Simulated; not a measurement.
# WTe2: single-point calculation

System: WTe2 (12 atoms in the cell).
Method: DFT PBE, scalar-relativistic, plane waves, PAW, no spin polarisation.

The structure derives from a Materials Project entry. It belongs to a series of runs on one base structure; here: the same crystal in its conventional cell.

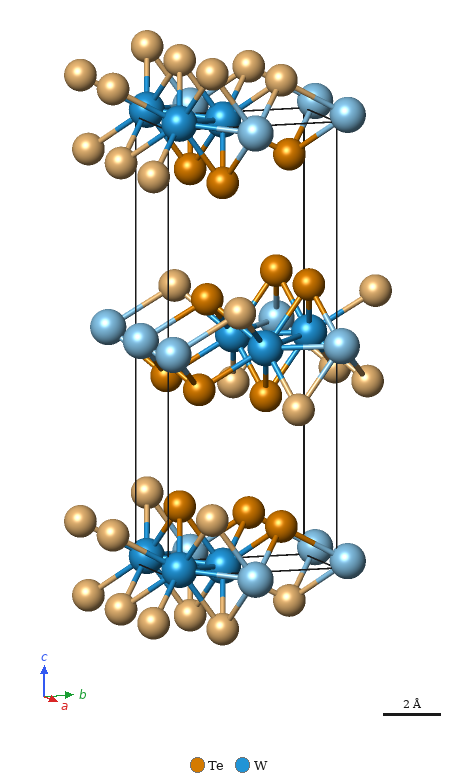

*The structure as given in the input (ball-and-stick view of the cell of the calculation, seen slightly off an axis; neighbours outside the cell are drawn fainter).*

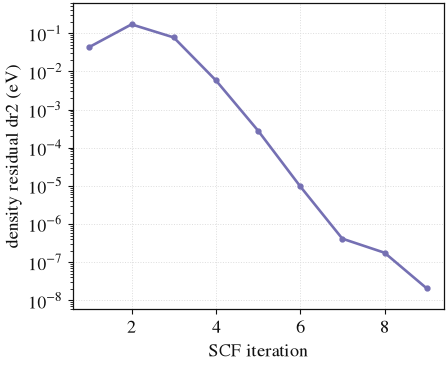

*Convergence of the self-consistent field: density residual dr2 against the SCF iteration.*

The residual comes down, with one marked jump up, by a factor of about 4, at step 2.

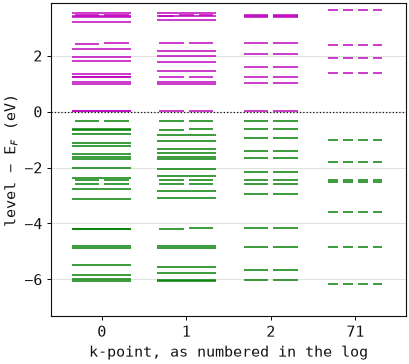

*Kohn–Sham levels near the Fermi level (dotted) at the few k-points that the log prints; levels within 0.02 eV of each other stand side by side.*

The system is metallic on the full mesh.

The input that produced these results follows, with the program's output.

### Input
```yaml
crystal:
  lattice:
    - [3.5024802864, 0.0, 0.0]
    - [0.0, 6.3210467537, 0.0]
    - [0.0, 0.0, 15.9971833917]
  atoms:
    - { symbol: Te, position: [0.5, 0.816140091, 0.9154227536] }
    - { symbol: Te, position: [0.0, 0.183859909, 0.4154227536] }
    - { symbol: Te, position: [0.5, 0.6767970692, 0.3765218882] }
    - { symbol: Te, position: [0.0, 0.3232029308, 0.8765218882] }
    - { symbol: Te, position: [0.0, 0.8352697309, 0.6385788973] }
    - { symbol: Te, position: [0.5, 0.1647302691, 0.1385788973] }
    - { symbol: Te, position: [0.0, 0.6717610577, 0.099667973] }
    - { symbol: Te, position: [0.5, 0.3282389423, 0.599667973] }
    - { symbol: W, position: [0.5, 0.9337410647, 0.5142313763] }
    - { symbol: W, position: [0.0, 0.0662589353, 0.0142313763] }
    - { symbol: W, position: [0.5, 0.4216261865, 0.0008671116] }
    - { symbol: W, position: [0.0, 0.5783738135, 0.5008671116] }
basis:
  ecutwfc: 420
kpoints:
  mp_grid: { grid: [10, 6, 4] }
hamiltonian:
  xc: pbe
scf:
  occupations: { method: gaussian, width: 0.1 }
output:
  forces: true
  stress: true
  eigenvalues: true
```

Launch command:
```bash
dft run input.yaml --threads 2 --pin off --max-ram 5120MiB --backend cpu --events-out ev --progress --plain --runs-dir out
```

### Log
```
Engine: dft, x86_64-unknown-linux-gnu
Pseudopotentials: kind: paw
Pseudopotential: Te, paw, valence charge 16, recommended cutoff 420 eV (normal), Te.paw
Pseudopotential: W, paw, valence charge 14, recommended cutoff 420 eV (normal), W.paw
Functional definition: PBE
  parameter kappa = 0.804
  parameter beta = 0.06672455060314922
  exchange = pbe_x(kappa = kappa, mu = beta*pi^2/3)
  correlation = pbe_c(beta = beta)
Crystal: 12 atoms, lattice volume = 354.167 Å³
Basis set: ecut = 420 eV, 6879 PW (Γ), exchange–correlation on 48×90×216 points (8 copies of the dense FFT grid, shifted against one another)
Bands: 111, of which v1, the nominal top of the filled ones, is band 92 counted from 1 (91 counted from 0)
Symmetry: 4 space group operations
Space group: Pmn21 (ITA 31), of the structure as read, at distance tolerance 7.1e-5 Å
k-points: 72 of 240 (time reversal used)
Non-local potential: Te, projectors of the file, l = 0: 2, l = 1: 2, l = 2: 2, l = 3: 2
Non-local potential: W, projectors of the file, l = 0: 3, l = 1: 2, l = 2: 2, l = 3: 1
PAW form: soft (Blöchl's): semilocal exchange-correlation on the pseudo side does not see the compensation charge
PAW one-centre angular grid: Te, 590 points (default); XC on 64 Gauss nodes
PAW one-centre angular grid: W, 590 points (default); XC on 64 Gauss nodes
Initial density: superposition of atomic densities (neutral atoms: chi_scale 0, normalization atom), corrected by the library's trained network
Initial wavefunctions: pseudopotential atomic-orbital guess
Functional: x = pbe(κ = 0.804, μ = 0.2195149727645171), c = pbe(β = 0.06672455060314922)
SCF iter   1: F=—  HF=-97380.099867 eV  |F-HF|=—  |Δ(HF+E_count)|=         —  Δρ=3.94e-3  dr2=4.34e-2  ethr=1.77e-3  ⟨swp⟩=6.4  Hψ=34262  notcnv=0  defer=9
preconditioner: auto → LDOS  [metal: Δε(μ)=0.017 eV  Ē_g=7.393 eV  σ=0.100 eV  W_gap=0.10  n_scr=94 (ndim 8)  ℏωp=16.7 eV  f_vac=0.156  D(μ)=1.55/eV (n_scr^D=4)  β→1.0]
SCF iter   2: F=—  HF=-97380.142418 eV  |F-HF|=—  |Δ(HF+E_count)|=   4.26e-2  Δρ=3.20e-3  dr2=1.70e-1  ethr=2.36e-5  ⟨swp⟩=3.0  Hψ=18618  notcnv=0  defer=750
SCF iter   3: F=—  HF=-97380.130884 eV  |F-HF|=—  |Δ(HF+E_count)|=   1.15e-2  Δρ=2.02e-3  dr2=7.74e-2  ethr=2.36e-5  ⟨swp⟩=2.0  Hψ=12462  notcnv=0  defer=750
SCF iter   4: F=—  HF=-97380.121917 eV  |F-HF|=—  |Δ(HF+E_count)|=   8.97e-3  Δρ=6.08e-4  dr2=5.82e-3  ethr=2.36e-5  ⟨swp⟩=2.0  Hψ=9069  notcnv=0  defer=750
SCF iter   5: F=—  HF=-97380.121109 eV  |F-HF|=—  |Δ(HF+E_count)|=   8.08e-4  Δρ=1.36e-4  dr2=2.81e-4  ethr=3.17e-6  ⟨swp⟩=2.0  Hψ=8963  notcnv=0  defer=750
SCF iter   6: F=—  HF=-97380.121081 eV  |F-HF|=—  |Δ(HF+E_count)|=   2.83e-5  Δρ=2.91e-5  dr2=9.76e-6  ethr=1.53e-7  ⟨swp⟩=2.0  Hψ=9405  notcnv=0  defer=750
SCF iter   7: F=—  HF=-97380.121008 eV  |F-HF|=—  |Δ(HF+E_count)|=   7.33e-5  Δρ=7.83e-6  dr2=4.15e-7  ethr=5.30e-9  ⟨swp⟩=2.5  Hψ=12206  notcnv=0  defer=232
SCF iter   8: F=—  HF=-97380.121008 eV  |F-HF|=—  |Δ(HF+E_count)|=   2.28e-7  Δρ=4.28e-6  dr2=1.78e-7  ethr=5.43e-11  ⟨swp⟩=11.4  Hψ=37419  notcnv=0
SCF iter   9: F=-97380.121008 eV  HF=-97380.121008 eV  |F-HF|=4.50e-9  |Δ(HF+E_count)|=   3.30e-8  Δρ=1.65e-6  dr2=2.08e-8  ethr=5.43e-11  ⟨swp⟩=4.3  Hψ=23426  notcnv=0
SCF 1 converged in 9 iterations: F = -97380.121008 eV  dr2 = 2.08e-8
  greatest PAW one-centre occupation: 1.000 electrons in one spin orbital (limit 2), on the W atom at site 9 (counted from 0), in its partial waves of l = 0
SCF converged after 9 iterations
Free energy (F): -97380.121008 eV
Harris-Foulkes:  -97380.121008 eV  (|F-HF|=4.50e-9)
Internal energy: -97380.113214 eV  (E = F + TS)
E sigma→0 (E₀):  -97380.117111 eV
Entropy (-TS):   -0.007794 eV (-0.650 meV/atom)
Fermi energy:    10.408666 eV
--- Per-component energies (eV) ---
  E_band       = -2893.579288
  E_kinetic    = 3245.872732
  E_local      = -20039.330097  (includes V_loc(G=0)·N_el)
  E_nonlocal   = -2475.154097
  E_hartree    = 10853.823135
  E_xc         = -2060.739503
  E_vxc        = -1786.763884  (∫ρ·V_xc dr)
  E_paw        = -71552.599322  (= ΣΔE_a)
  E_vpaw       = -3545.847988  (= ΣTr[D̂ρ^β])
  E_aug_tail   = -0.001715  (compensation charges beyond the density's cutoff)
  E_ewald      = -15351.984348
  E_smearing   = -0.007794  (= −TS)
  E_closure    = 0.000000  (closes the sum)
  Σ components = -97380.121008   (vs F -97380.121008, Δ=0.00e0)
--- Forces (eV/Å), atoms counted from 1 ---
  atom   1  Te     0.00000000     0.00020773     0.00082733
  atom   2  Te     0.00000000    -0.00020773     0.00082733
  atom   3  Te     0.00000000    -0.00016686     0.00031071
  atom   4  Te     0.00000000     0.00016686     0.00031071
  atom   5  Te     0.00000000    -0.00015349    -0.00026506
  atom   6  Te     0.00000000     0.00015349    -0.00026506
  atom   7  Te     0.00000000    -0.00003563    -0.00073887
  atom   8  Te     0.00000000     0.00003563    -0.00073887
  atom   9  W      0.00000000    -0.00066028     0.00005371
  atom  10  W      0.00000000     0.00066028     0.00005371
  atom  11  W      0.00000000     0.00026574    -0.00018371
  atom  12  W      0.00000000    -0.00026574    -0.00018371
  max |Σ_I F_I| component: 8.20e-6 eV/Å
--- Stress (GPa, compression-positive) ---
       -0.004359       0.000000       0.000000
        0.000000      -0.005675       0.000000
        0.000000       0.000000      -0.014315
  P = ⅓ Tr σ = -0.0081 GPa (-0.081 kbar)
--- Band table (eV; the first three rows and the last of 72) ---
  k-point 0: bands = ["-63.7208", "-63.7208", "-63.6861", "-63.6861", "-28.1112", "-28.1112", "-28.0992", "-28.0992", "-28.0245", "-28.0245", "-27.9195", "-27.9195", "-27.9137", "-27.9137", "-27.7114", "-27.7114", "-26.5969", "-26.5969", "-26.5912", "-26.5912", "-26.5806", "-26.5806", "-26.5779", "-26.5779", "-26.5586", "-26.5586", "-26.5521", "-26.5521", "-26.5377", "-26.5376", "-26.5282", "-26.5282", "-26.5272", "-26.5272", "-26.5182", "-26.5181", "-26.4014", "-26.4014", "-26.4007", "-26.4007", "-26.3859", "-26.3858", "-26.3843", "-26.3843", "-26.3343", "-26.3343", "-26.3256", "-26.3256", "-26.2855", "-26.2855", "-26.2821", "-26.2821", "-26.2816", "-26.2816", "-26.2728", "-26.2728", "-2.7623", "-2.7191", "-1.6632", "-1.5822", "-0.7855", "-0.7583", "-0.5675", "-0.5343", "4.3499", "4.4036", "4.5815", "4.9211", "5.5261", "5.6132", "6.1973", "6.2240", "7.2860", "7.6440", "7.8060", "7.8185", "7.9459", "7.9487", "8.0510", "8.3896", "8.7237", "8.7927", "8.8870", "9.1644", "9.2684", "9.5958", "9.7585", "9.7862", "10.0564", "10.0706", "10.4234", "10.4435", "11.3804", "11.4833", "11.6357", "11.6580", "11.7717", "12.2325", "12.3631", "12.6661", "12.8438", "12.8626", "13.6188", "13.8070", "13.8343", "13.8582", "13.8727", "13.9408", "14.4647", "14.6211", "14.7637"]
  k-point 1: bands = ["-63.7208", "-63.7208", "-63.6861", "-63.6861", "-28.1112", "-28.1112", "-28.0992", "-28.0992", "-28.0245", "-28.0245", "-27.9195", "-27.9195", "-27.9137", "-27.9137", "-27.7114", "-27.7114", "-26.5969", "-26.5969", "-26.5912", "-26.5912", "-26.5806", "-26.5806", "-26.5779", "-26.5779", "-26.5586", "-26.5586", "-26.5521", "-26.5521", "-26.5377", "-26.5376", "-26.5282", "-26.5282", "-26.5272", "-26.5272", "-26.5182", "-26.5182", "-26.4014", "-26.4014", "-26.4007", "-26.4007", "-26.3859", "-26.3858", "-26.3843", "-26.3843", "-26.3343", "-26.3343", "-26.3256", "-26.3256", "-26.2855", "-26.2855", "-26.2821", "-26.2821", "-26.2816", "-26.2816", "-26.2728", "-26.2728", "-2.7563", "-2.7257", "-1.6510", "-1.5938", "-0.7823", "-0.7633", "-0.5617", "-0.5384", "4.3573", "4.3953", "4.6248", "4.8633", "5.5362", "5.5984", "6.2142", "6.2296", "7.3325", "7.5856", "7.8078", "7.8167", "7.9463", "7.9483", "8.1031", "8.3509", "8.7177", "8.7704", "8.9183", "9.0791", "9.3638", "9.5630", "9.7626", "9.7822", "10.0667", "10.0769", "10.4262", "10.4404", "11.3887", "11.4561", "11.6389", "11.6548", "11.8469", "12.1704", "12.3875", "12.5893", "12.8464", "12.8597", "13.6946", "13.8206", "13.8457", "13.8538", "13.8652", "13.9229", "14.5449", "14.6600", "14.7724"]
  k-point 2: bands = ["-63.7208", "-63.7208", "-63.6861", "-63.6861", "-28.1112", "-28.1112", "-28.0992", "-28.0992", "-28.0245", "-28.0245", "-27.9195", "-27.9195", "-27.9137", "-27.9137", "-27.7114", "-27.7114", "-26.5969", "-26.5969", "-26.5912", "-26.5912", "-26.5806", "-26.5806", "-26.5779", "-26.5779", "-26.5586", "-26.5586", "-26.5521", "-26.5521", "-26.5376", "-26.5376", "-26.5282", "-26.5282", "-26.5272", "-26.5272", "-26.5182", "-26.5182", "-26.4014", "-26.4014", "-26.4007", "-26.4007", "-26.3859", "-26.3859", "-26.3843", "-26.3843", "-26.3343", "-26.3343", "-26.3256", "-26.3256", "-26.2855", "-26.2855", "-26.2821", "-26.2821", "-26.2816", "-26.2816", "-26.2728", "-26.2728", "-2.7414", "-2.7414", "-1.6221", "-1.6221", "-0.7737", "-0.7737", "-0.5492", "-0.5492", "4.3758", "4.3758", "4.7369", "4.7369", "5.5651", "5.5651", "6.2325", "6.2325", "7.4535", "7.4535", "7.8122", "7.8122", "7.9473", "7.9473", "8.2310", "8.2310", "8.7341", "8.7341", "8.9864", "8.9864", "9.4787", "9.4787", "9.7725", "9.7725", "10.0799", "10.0799", "10.4331", "10.4331", "11.4148", "11.4148", "11.6468", "11.6468", "12.0124", "12.0124", "12.4663", "12.4663", "12.8529", "12.8529", "13.8058", "13.8058", "13.8457", "13.8457", "13.8813", "13.8813", "14.7098", "14.7098", "14.7571"]
  k-point 71: bands = ["-63.7017", "-63.7017", "-63.7013", "-63.7013", "-28.1795", "-28.1795", "-28.1793", "-28.1793", "-27.9986", "-27.9986", "-27.9982", "-27.9982", "-27.7852", "-27.7852", "-27.7850", "-27.7850", "-26.5842", "-26.5842", "-26.5838", "-26.5838", "-26.5770", "-26.5770", "-26.5767", "-26.5767", "-26.5549", "-26.5549", "-26.5545", "-26.5545", "-26.5245", "-26.5245", "-26.5241", "-26.5241", "-26.5233", "-26.5233", "-26.5227", "-26.5227", "-26.3857", "-26.3857", "-26.3854", "-26.3854", "-26.3809", "-26.3809", "-26.3806", "-26.3806", "-26.3349", "-26.3349", "-26.3346", "-26.3346", "-26.2836", "-26.2836", "-26.2833", "-26.2833", "-26.2755", "-26.2755", "-26.2752", "-26.2752", "-0.6793", "-0.6793", "-0.6764", "-0.6764", "-0.2095", "-0.2095", "-0.2091", "-0.2091", "4.2469", "4.2469", "4.2482", "4.2482", "5.5601", "5.5601", "5.5620", "5.5620", "6.8005", "6.8005", "6.8148", "6.8148", "7.8808", "7.8808", "7.8842", "7.8842", "7.9730", "7.9730", "7.9748", "7.9748", "8.5945", "8.5945", "8.5973", "8.5973", "9.3984", "9.3984", "9.4025", "9.4025", "11.7825", "11.7825", "11.7877", "11.7877", "12.3286", "12.3286", "12.3354", "12.3354", "12.7771", "12.7771", "12.7849", "12.7849", "14.0531", "14.0531", "14.0603", "14.0603", "14.3213", "14.3213", "14.3262"]
```

### Results in brief

| quantity | value |
| --- | --- |
| outcome | converged |
| space group (tolerance 0.01 Å) | Pmn2₁ (31) |
| electrons treated | 184 |
| free energy | −97380.1210 eV |
| Fermi energy | 10.409 eV |
| gap on the k-point mesh | none (metallic) |
| pressure | −0.01 GPa |
| largest force (length of the vector) | 0.001 eV/Å |
| hardware | 2 threads of Intel Xeon @ 2.70GHz, 189 GiB of memory available, shared host |
| wall time | 2.2 min (CPU time 4.4 min) |
| peak memory | 2 GiB |

Spin–orbit coupling is left out, which matters for W.
